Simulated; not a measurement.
**CH₆BFOSi: single points with varied inputs**

Aim: run CH₆BFOSi under a spread of inputs, and see what each costs and gives.

Program: an electronic-structure code, Gaussian basis. Level of theory: the settings change from run to run. These are calculated values, not measurements.

### Step 1. The geometry

The geometry comes from an earlier relaxation with PBE0-D4 in a triple-zeta def2 set; it is a stationary point, not always the lowest conformer.

11 atoms, charge 0, spin multiplicity 1.

Atoms are counted from 1 here; the program's logs count them from 0.

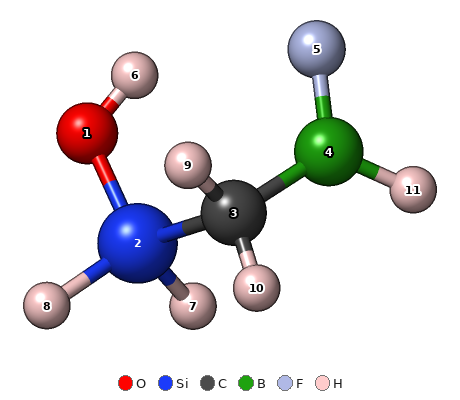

The structure; oxygen red, silicon blue, carbon dark grey, boron green, fluorine light blue, hydrogen pink; atoms are numbered from 1 in the order of the file.

### Step 2. PBEsol/cc-pVTZ

Options: charge -1, multiplicity 2, a grid of angular degree 47, high accuracy.

File in.yaml:

```yaml
crystal:
  periodic: [false, false, false]
  atoms:
    - {symbol: O, position_ang: [-1.910946, -0.181874, 0.740219]}
    - {symbol: Si, position_ang: [-0.450061, -0.934867, 0.680180]}
    - {symbol: C, position_ang: [0.908601, 0.296156, 0.239496]}
    - {symbol: B, position_ang: [0.669949, 0.826696, -1.184652]}
    - {symbol: F, position_ang: [-0.296981, 1.727795, -1.382527]}
    - {symbol: H, position_ang: [-2.122318, 0.440093, 0.041657]}
    - {symbol: H, position_ang: [-0.443872, -2.041171, -0.317009]}
    - {symbol: H, position_ang: [-0.219982, -1.497492, 2.031184]}
    - {symbol: H, position_ang: [0.824002, 1.083787, 0.996477]}
    - {symbol: H, position_ang: [1.867073, -0.219457, 0.342946]}
    - {symbol: H, position_ang: [1.239934, 0.443434, -2.167471]}
basis:
  gaussian: {orbitals: cc-pVTZ, final_grid: {core_spheres: 20, valence_spheres: 16, degree: 47}}
total_charge: -1
magnetization: {spin_polarized: true, initial_magnetization: 1}
hamiltonian: {xc: {name: PBEsol}}
accuracy: high
```

Run with:

```sh
> dft run in.yaml --threads 4 --pin off --events-out ev --progress --plain --max-ram 10444MiB
```

The log of the run:

```text
Functional definition: PBEsol
  name "PBEsol"
  cite "Perdew et al., Phys. Rev. Lett. 100, 136406 (2008) doi:10.1103/PhysRevLett.100.136406"
  cite "Perdew, Burke & Ernzerhof, Phys. Rev. Lett. 77, 3865 (1996) doi:10.1103/PhysRevLett.77.3865"
  parent pbesol
  exchange = pbesol_x
  correlation = pbesol_c
4248 factors; integrals over basis functions are off by at most 4.9e-9 eV
mean field evaluation 1: about -14398.6673 eV, gradient 4.5e1 eV
mean field evaluation 2: about -14374.8493 eV, gradient 7.8e1 eV
mean field evaluation 4: about -14406.3946 eV, gradient 1.4e1 eV
mean field evaluation 8: about -14407.7893 eV, gradient 5.3e-1 eV
mean field evaluation 16: about -14407.7905 eV, gradient 1.8e-4 eV
mean field evaluation 32: about -14407.7051 eV, gradient 1.6e0 eV
mean field -14407.79054084 eV, -529.4765364246 hartree, gradient 5.4e-8 eV, S^2 0.752623; 2 other end points of the search recorded, 0 dependent functions left out
reference -14407.79054501 eV, -529.4765365778 hartree; 25, 24 occupied and 213, 214 virtual orbitals, 4248 factors
Total energy: -14407.79054501 eV, -529.4765365778 hartree
```

Run time: 11 s. Hardware: 4 threads of Intel Xeon Platinum 8488C, shared host; peak memory 1.6 GiB.

⟨S²⟩ 0.753.

### Step 3. RPA/def2-TZVPP

Options: coordinates scaled by 1.25, relativity set to none.

File in.yaml:

```yaml
crystal:
  periodic: [false, false, false]
  atoms:
    - {symbol: O, position_ang: [-2.388683, -0.227342, 0.925274]}
    - {symbol: Si, position_ang: [-0.562576, -1.168584, 0.850225]}
    - {symbol: C, position_ang: [1.135751, 0.370194, 0.299370]}
    - {symbol: B, position_ang: [0.837436, 1.033370, -1.480815]}
    - {symbol: F, position_ang: [-0.371226, 2.159744, -1.728158]}
    - {symbol: H, position_ang: [-2.652898, 0.550117, 0.052072]}
    - {symbol: H, position_ang: [-0.554839, -2.551463, -0.396262]}
    - {symbol: H, position_ang: [-0.274978, -1.871865, 2.538980]}
    - {symbol: H, position_ang: [1.030003, 1.354734, 1.245597]}
    - {symbol: H, position_ang: [2.333842, -0.274322, 0.428683]}
    - {symbol: H, position_ang: [1.549917, 0.554292, -2.709338]}
basis:
  gaussian: {orbitals: def2-TZVPP}
hamiltonian: {xc: {name: r2SCAN}, pseudopotentials: {relativity: none}}
correlation: {method: rpa}
```

Launched as before.

The log of the run:

```text
Functional definition: r2SCAN
  name "r2SCAN"
  cite "Furness, Kaplan, Ning, Perdew & Sun, J. Phys. Chem. Lett. 11, 8208 (2020) doi:10.1021/acs.jpclett.0c02405"
  cite "Furness, Kaplan, Ning, Perdew & Sun, J. Phys. Chem. Lett. 11, 9248 (2020) doi:10.1021/acs.jpclett.0c03077"
  parent r2scan
  parameter k0 = 0.174
  parameter k1 = 0.065
  parameter a1 = 4.9479
  exchange = r2scan_x(k0 = k0, k1 = k1, a1 = a1)
  correlation = r2scan_c
1498 factors; integrals over basis functions are off by at most 1.0e-3 eV
mean field evaluation 1: about -14433.8817 eV, gradient 7.5e1 eV
mean field evaluation 2: about -14433.8669 eV, gradient 7.5e1 eV
mean field evaluation 4: about -14433.8720 eV, gradient 6.4e1 eV
mean field evaluation 8: about -14445.0007 eV, gradient 2.3e0 eV
mean field evaluation 16: about -14445.0071 eV, gradient 3.7e-3 eV
mean field evaluation 32: about -14408.5887 eV, gradient 7.2e1 eV
mean field evaluation 64: about -14417.2410 eV, gradient 2.4e1 eV
mean field -14445.00709660 eV, -530.8442196224 hartree, gradient 4.0e-6 eV, S^2 0.000000; 0 other end points of the search recorded, 0 dependent functions left out
9 core orbitals not correlated: weight in the atoms' cores, before any rotation towards them, 1.000 or more for the frozen orbitals, at most 0.000 for the correlated occupied ones
reference -14395.94766746 eV, -529.0413188552 hartree; 15, 15 occupied and 226, 226 virtual orbitals, 1498 factors
Total energy: -14436.00009555 eV, -530.5132184393 hartree
```

It took 8 s on 4 threads of Intel Xeon Platinum 8488C, shared host; peak memory 0.62 GiB.

### Step 4. r2SCANh/cc-pVTZ

This run has unrestricted orbitals, atoms shaken by 0.03 Å, a grid of angular degree 47, a point charge of 0.50 e beside it, D3(BJ) with three-body dispersion.

File in.yaml:

```yaml
crystal:
  periodic: [false, false, false]
  atoms:
    - {symbol: O, position_ang: [-1.920490, -0.270104, 0.749715]}
    - {symbol: Si, position_ang: [-0.427714, -0.922862, 0.656715]}
    - {symbol: C, position_ang: [0.932968, 0.309841, 0.212951]}
    - {symbol: B, position_ang: [0.711413, 0.799874, -1.136709]}
    - {symbol: F, position_ang: [-0.292055, 1.771686, -1.310627]}
    - {symbol: H, position_ang: [-2.116008, 0.489469, 0.051075]}
    - {symbol: H, position_ang: [-0.456098, -2.042696, -0.303781]}
    - {symbol: H, position_ang: [-0.221437, -1.461504, 2.014181]}
    - {symbol: H, position_ang: [0.848289, 1.040413, 1.020123]}
    - {symbol: H, position_ang: [1.860038, -0.204210, 0.307329]}
    - {symbol: H, position_ang: [1.193253, 0.450173, -2.171499]}
basis:
  gaussian: {orbitals: cc-pVTZ, final_grid: {core_spheres: 20, valence_spheres: 16, degree: 47}, point_charges: [{charge: 0.50, position_ang: [4.684, 0.179, -0.426]}]}
magnetization: {spin_polarized: true, initial_magnetization: 0}
hamiltonian: {xc: {name: r2SCANh}, dispersion: d3bjatm}
```

Launched as before.

The log of the run:

```text
Functional definition: r2SCANh
  name "r2SCANh"
  cite "Bursch, Neugebauer, Ehlert & Grimme, J. Chem. Phys. 156, 134105 (2022) doi:10.1063/5.0086040"
  cite "Furness, Kaplan, Ning, Perdew & Sun, J. Phys. Chem. Lett. 11, 8208 (2020) doi:10.1021/acs.jpclett.0c02405"
  cite "Furness, Kaplan, Ning, Perdew & Sun, J. Phys. Chem. Lett. 11, 9248 (2020) doi:10.1021/acs.jpclett.0c03077"
  parent r2scan
  parameter a = 0.1
  parameter k0 = 0.174
  parameter k1 = 0.065
  parameter a1 = 4.9479
  exchange = (1 - a)*r2scan_x(k0 = k0, k1 = k1, a1 = a1) + a*exact_x
  correlation = r2scan_c
1324 factors; their error is unknown
mean field evaluation 1: about -14444.1742 eV, gradient 5.1e1 eV
mean field evaluation 2: about -14434.4902 eV, gradient 7.0e1 eV
mean field evaluation 4: about -14453.5700 eV, gradient 3.5e0 eV
mean field evaluation 8: about -14453.6282 eV, gradient 8.3e-2 eV
mean field evaluation 16: about -14453.6069 eV, gradient 6.2e-5 eV
mean field -14453.60686309 eV, -531.1602552119 hartree, gradient 6.1e-5 eV, S^2 0.000000; 0 other end points of the search recorded, 0 dependent functions left out
reference -14453.60687629 eV, -531.1602556972 hartree; 24, 24 occupied and 214, 214 virtual orbitals, 1324 factors
Total energy: -14453.66987960 eV, -531.1625710258 hartree
```

Wall time 6 s (4 threads of Intel Xeon Platinum 8488C, shared host); peak memory 0.87 GiB.

⟨S²⟩ 0.000.

### Step 5. BHLYP/cc-pVTZ-DK

Set apart from the defaults: atoms shaken by 0.03 Å, relativity set to none.

File in.yaml:

```yaml
crystal:
  periodic: [false, false, false]
  atoms:
    - {symbol: O, position_ang: [-1.913014, -0.232559, 0.700425]}
    - {symbol: Si, position_ang: [-0.425397, -0.973305, 0.698102]}
    - {symbol: C, position_ang: [0.983958, 0.255662, 0.235988]}
    - {symbol: B, position_ang: [0.690017, 0.831992, -1.188450]}
    - {symbol: F, position_ang: [-0.279089, 1.756820, -1.376945]}
    - {symbol: H, position_ang: [-2.165747, 0.417365, 0.030081]}
    - {symbol: H, position_ang: [-0.450106, -2.048477, -0.306946]}
    - {symbol: H, position_ang: [-0.249267, -1.468238, 2.024179]}
    - {symbol: H, position_ang: [0.832535, 1.145044, 0.997978]}
    - {symbol: H, position_ang: [1.828838, -0.216791, 0.377460]}
    - {symbol: H, position_ang: [1.245822, 0.478832, -2.203062]}
basis:
  gaussian: {orbitals: cc-pVTZ-DK}
hamiltonian: {xc: {name: BHLYP}, pseudopotentials: {relativity: none}}
```

Same command.

The log of the run:

```text
Functional definition: BHLYP
  name "BHLYP"
  cite "Becke, J. Chem. Phys. 98, 1372 (1993) doi:10.1063/1.464304"
  cite "Becke, Phys. Rev. A 38, 3098 (1988) doi:10.1103/PhysRevA.38.3098"
  cite "Lee, Yang & Parr, Phys. Rev. B 37, 785 (1988) doi:10.1103/PhysRevB.37.785"
  parameter a = 0.5
  exchange = (1 - a)*b88_x + a*exact_x
  correlation = lyp_c
1463 factors; their error is unknown
mean field evaluation 1: about -14444.4607 eV, gradient 6.1e1 eV
mean field evaluation 2: about -14444.1546 eV, gradient 6.4e1 eV
mean field evaluation 4: about -14451.0342 eV, gradient 2.4e0 eV
mean field evaluation 8: about -14451.0465 eV, gradient 5.4e-2 eV
mean field evaluation 16: about -14451.1432 eV, gradient 4.1e-5 eV
mean field -14451.14317290 eV, -531.0697162674 hartree, gradient 4.1e-5 eV, S^2 0.000000; 0 other end points of the search recorded, 0 dependent functions left out
reference -14451.14335593 eV, -531.0697229936 hartree; 24, 24 occupied and 214, 214 virtual orbitals, 1463 factors
WARN: the results are in doubt because the basis set is contracted for relativity, which is off
Total energy: -14451.14335593 eV, -531.0697229936 hartree
In doubt: the basis set is contracted for relativity, which is off
```

It took 1.8 s on 4 threads of Intel Xeon Platinum 8488C, shared host.

### Step 6. SPW92/def2-SVPD

This run has relativity set to none.

File in.yaml:

```yaml
crystal:
  periodic: [false, false, false]
  atoms:
    - {symbol: O, position_ang: [-1.910946, -0.181874, 0.740219]}
    - {symbol: Si, position_ang: [-0.450061, -0.934867, 0.680180]}
    - {symbol: C, position_ang: [0.908601, 0.296156, 0.239496]}
    - {symbol: B, position_ang: [0.669949, 0.826696, -1.184652]}
    - {symbol: F, position_ang: [-0.296981, 1.727795, -1.382527]}
    - {symbol: H, position_ang: [-2.122318, 0.440093, 0.041657]}
    - {symbol: H, position_ang: [-0.443872, -2.041171, -0.317009]}
    - {symbol: H, position_ang: [-0.219982, -1.497492, 2.031184]}
    - {symbol: H, position_ang: [0.824002, 1.083787, 0.996477]}
    - {symbol: H, position_ang: [1.867073, -0.219457, 0.342946]}
    - {symbol: H, position_ang: [1.239934, 0.443434, -2.167471]}
basis:
  gaussian: {orbitals: def2-SVPD}
hamiltonian: {xc: {name: SPW92}, pseudopotentials: {relativity: none}}
```

Launched as before.

The log of the run:

```text
Functional definition: SPW92
  name "SPW92"
  cite "Dirac, Proc. Camb. Phil. Soc. 26, 376 (1930) doi:10.1017/S0305004100016108"
  cite "Slater, Phys. Rev. 81, 385 (1951) doi:10.1103/PhysRev.81.385"
  cite "Perdew & Wang, Phys. Rev. B 45, 13244 (1992) doi:10.1103/PhysRevB.45.13244"
  exchange = slater_x
  correlation = pw_c
1310 factors; their error is unknown
mean field evaluation 1: about -14353.5922 eV, gradient 8.0e1 eV
mean field evaluation 2: about -14315.8967 eV, gradient 1.5e2 eV
mean field evaluation 4: about -14366.0373 eV, gradient 1.2e1 eV
mean field evaluation 8: about -14366.3464 eV, gradient 9.8e-2 eV
mean field evaluation 16: about -14366.3033 eV, gradient 1.2e-4 eV
mean field -14366.30329958 eV, -527.9519084296 hartree, gradient 4.5e-5 eV, S^2 0.000000; 0 other end points of the search recorded, 0 dependent functions left out
reference -14366.30334882 eV, -527.9519102391 hartree; 24, 24 occupied and 134, 134 virtual orbitals, 1310 factors
Total energy: -14366.30334882 eV, -527.9519102391 hartree
```

It took 0.6 s on 4 threads of Intel Xeon Platinum 8488C, shared host.

### Step 7. SPW92/aug-cc-pVTZ

Options: finite nuclei, high accuracy.

Edit in.yaml of step 6 so:

```diff
@@ -15,3 +15,4 @@
 basis:
-  gaussian: {orbitals: def2-SVPD}
-hamiltonian: {xc: {name: SPW92}, pseudopotentials: {relativity: none}}
+  gaussian: {orbitals: aug-cc-pVTZ, nuclear_model: gaussian}
+hamiltonian: {xc: {name: SPW92}}
+accuracy: high
```

Launched as before.

The log of the run:

```text
Functional definition: SPW92
  name "SPW92"
  cite "Dirac, Proc. Camb. Phil. Soc. 26, 376 (1930) doi:10.1017/S0305004100016108"
  cite "Slater, Phys. Rev. 81, 385 (1951) doi:10.1103/PhysRev.81.385"
  cite "Perdew & Wang, Phys. Rev. B 45, 13244 (1992) doi:10.1103/PhysRevB.45.13244"
  exchange = slater_x
  correlation = pw_c
5667 factors; integrals over basis functions are off by at most 3.4e-9 eV
mean field evaluation 1: about -14360.1190 eV, gradient 9.2e1 eV
mean field evaluation 2: about -14316.3736 eV, gradient 1.6e2 eV
mean field evaluation 4: about -14375.8590 eV, gradient 1.7e1 eV
mean field evaluation 8: about -14376.4429 eV, gradient 5.7e-1 eV
mean field evaluation 16: about -14376.4434 eV, gradient 3.9e-5 eV
mean field -14376.44342212 eV, -528.3245510594 hartree, gradient 3.1e-8 eV, S^2 0.000000; 0 other end points of the search recorded, 0 dependent functions left out
reference -14376.44342974 eV, -528.3245513397 hartree; 24, 24 occupied and 348, 348 virtual orbitals, 5667 factors
Total energy: -14376.44342974 eV, -528.3245513397 hartree
```

Wall time 22 s (4 threads of Intel Xeon Platinum 8488C, shared host); peak memory 4.7 GiB.

(Continued in part 2 of 2.)
